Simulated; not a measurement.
# GaN: density of states around the gap, and what it means for S

GaN, hexagonal, space group P6₃mc (No. 186), a = 3.180 Å and c = 5.166 Å. The bands were computed in the unnamed code with r²SCAN on 18 × 18 × 8 k-points. The curves assume rigid bands and one relaxation time τ for all carriers. The cell is the measured one.

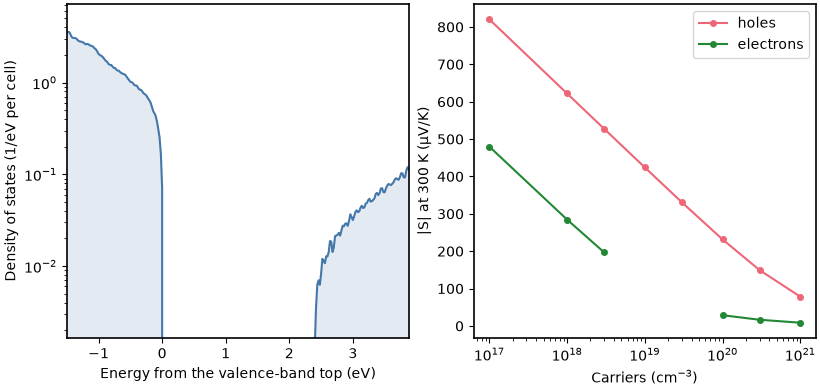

The computed gap is 2.40 eV; gaps from r²SCAN are as a rule too small. Within 0.3 eV of the edges of the gap the cell has 0.15 states below and 0.0032 above, both spins counted. Where an edge holds more states, the same number of carriers leaves the Fermi level further out of the band, so |S| is larger for holes: 232 against 29 µV/K for electrons at 10²⁰ cm⁻³. Points that the mesh of k-points doesn't resolve are missing. r²SCAN gives this crystal a gap of 2.40 eV, against about 3.5 eV measured; with it the electrons at Γ come out too light, so |S| of electrons is probably too small here.

Wall times in the study that this comes from, which may hold more runs than are used here (unnamed code, r2SCAN, GaN, 4 atoms, k-mesh 12×12×6, cutoff 500 eV), all on 4 threads of Arm Neoverse V1, shared host:

| run | dense mesh | wall time |
| --- | --- | --- |
| SCF | – | 6 s |
| SCF, dense-mesh levels and bands, from a saved state | 18×18×8 | 13 s |
| SCF and states at listed k-points, from a saved state | – | 8.2 s |
